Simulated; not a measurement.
**A Fermi-surface study of a TaSe2 monolayer (space group of the slab cell P-6m2)**

```xyz
3
Lattice="3.4552 0.0000 0.0000 -1.7276 2.9923 0.0000 0.0000 0.0000 16.3197" Properties=species:S:1:pos:R:3 pbc="T T T"
Ta    0.0000    0.0000    8.1599
Se    1.7276    0.9974    6.5000
Se    1.7276    0.9974    9.8197
```

The calculation used an electronic-structure code, DFT PBE, scalar-relativistic, plane waves, PAW; levels and slopes on a dense k mesh at the converged density. No spin polarisation. The levels come from a k mesh of 72×72×1 points. The geometry was not relaxed (largest force 0.3 eV/Å).

## 1. The sheets

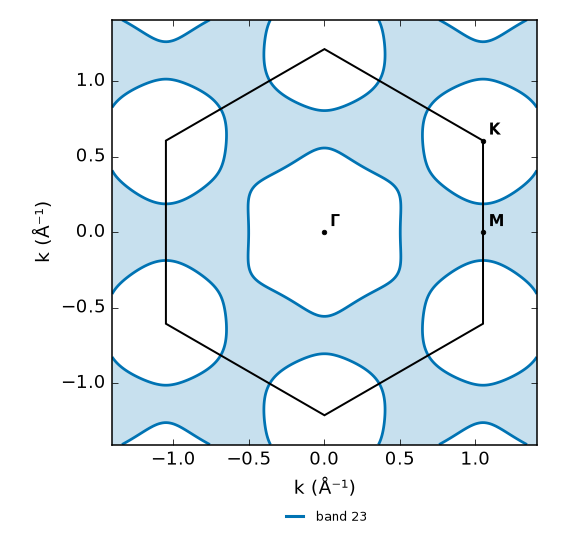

Computed Fermi surface of this layer. Contours mark where each band crosses the level; filled states are shaded.

> What does each sheet look like, and where are the electron and hole pockets?

One band crosses the Fermi level.

Band 23: one hole pocket centred at Γ (23 % of the zone) and two hole pockets centred at K (each 14 % of the zone).

> How large is the density of states at the Fermi level?

The density of states at the Fermi level is 2.6 states/eV per primitive cell.

## 2. Shifting the Fermi level

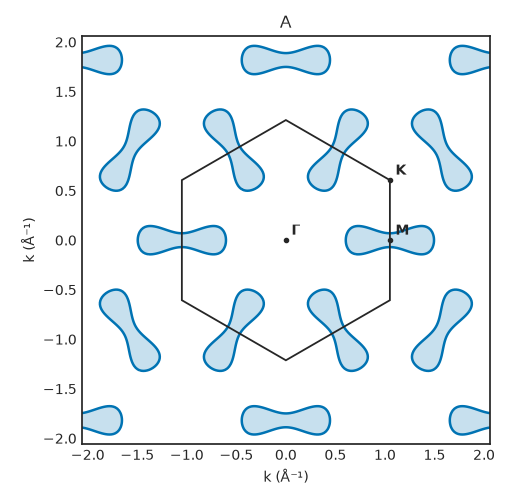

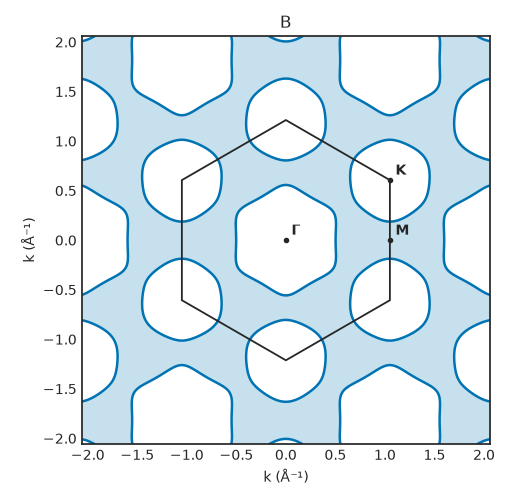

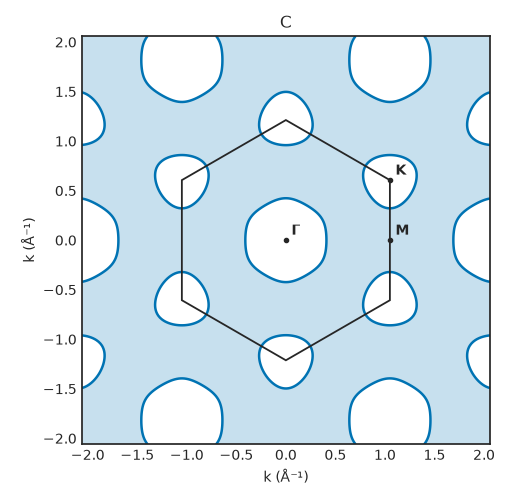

Constant-energy contours of this layer at the Fermi level, 0.25 eV below it and 0.25 eV above it, in shuffled order (rigid bands, one colour a band; states under the level are shaded).

> Order the panels by energy.

A lies 0.25 eV below, B is the Fermi surface and C lies 0.25 eV above: electron regions grow and hole regions shrink with energy.

> What does the calculation give for the electrons per cell that each shift takes, and for the density of states?

Lowering the level removes 0.70 electrons per primitive cell and raising it adds 0.48. The density of states goes from 1.8 through 2.6 to 1.5 states/eV.

## 3. Nesting

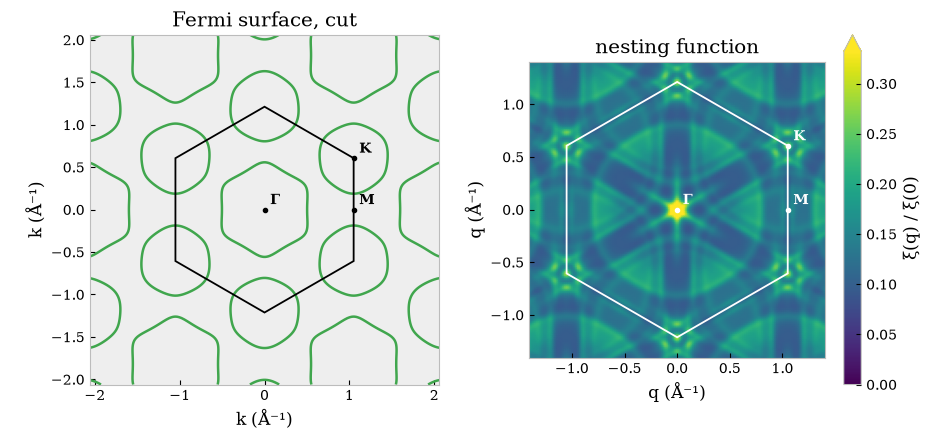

This layer: a cut of the Fermi surface and the nesting function ξ(q) = Σ δ(ε_k) δ(ε_k+q) over all sheets (each δ a Gaussian as wide as the level changes between mesh points, at least 0.03 eV; heights depend on it), both in the plane of the sheet.

> Where is the strongest nesting away from q = 0?

The highest maximum lies at K, at q = (−0.67, 0.33, 0.00) in units of the primitive reciprocal vectors. It reaches 0.30 of the value at q = 0, against a mean of 0.15. A peak of ξ alone doesn't prove an instability there.

## 4. Cuts and bands

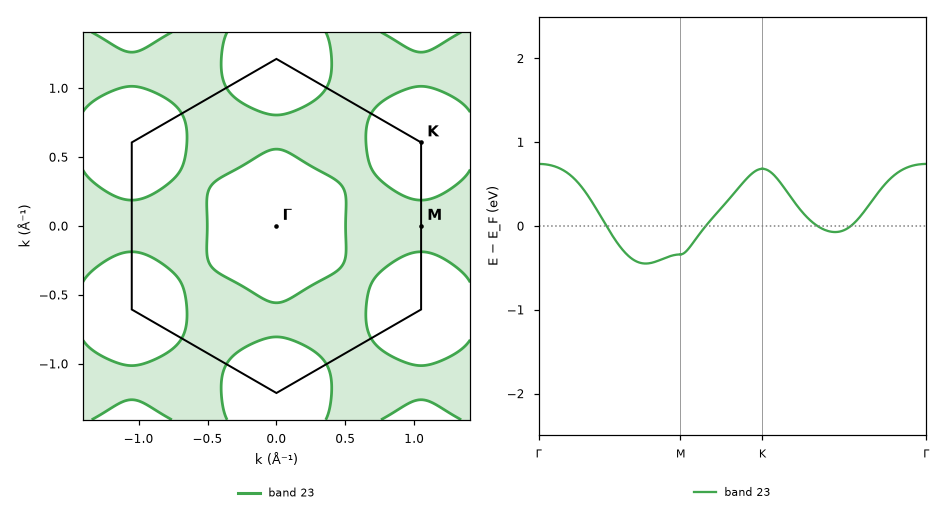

This layer: cut through the Fermi surface in the plane of the sheet, filled states shaded, and the bands that cross the Fermi level.

> Give each band's level at the labelled points, in eV from the Fermi level.

```
   band      Γ      K      M
band 23  +0.74  +0.68  −0.34
```

Negative values are filled states.

Spin-orbit coupling is left out; with Ta and Se it can split, shift or remove sheets. Necks and pockets thinner than about two mesh steps aren't resolved, so separate pockets may in truth be joined.

The run (self-consistency and the dense mesh) took 98 s on 1 thread of Intel(R) Xeon(R) 6975P-C (Granite Rapids) (shared host), peak memory 1.2 GiB.
